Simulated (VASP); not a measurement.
# Bands of ZrN along high-symmetry lines, by element

ZrN, cubic, space group Fm3̄m (No. 225), a = 4.521 Å. Calculated in VASP with the PBEsol functional (9 × 9 × 9 k-points). The size of the dots shows how much of each state lies on each element, as shares of the weight projected on atoms.

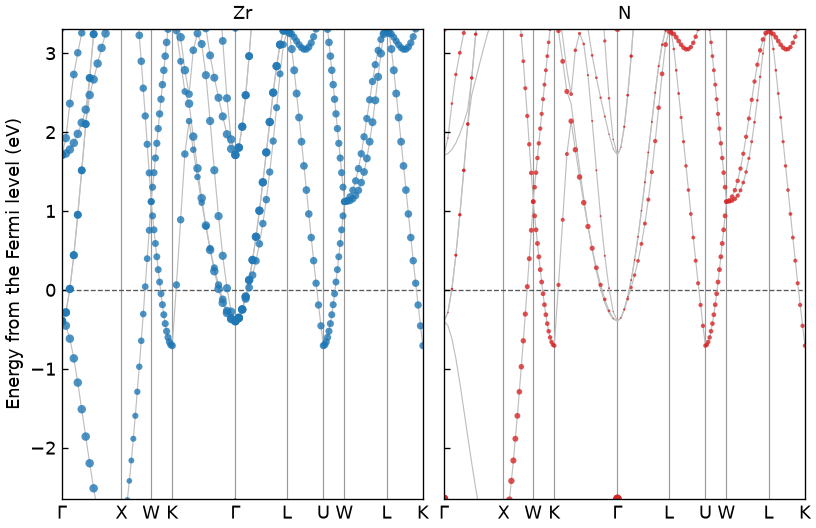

Within 0.3 eV of the Fermi level the states on these lines have 84 % of their weight on Zr and 16 % on N.

Run time: 46 s on 2 MPI ranks of AMD EPYC 7R43 (Zen 3), shared host (VASP, SCF and bands, PBEsol+D3(BJ), ZrN, 2 atoms, k-mesh 9×9×9, cutoff 520 eV).
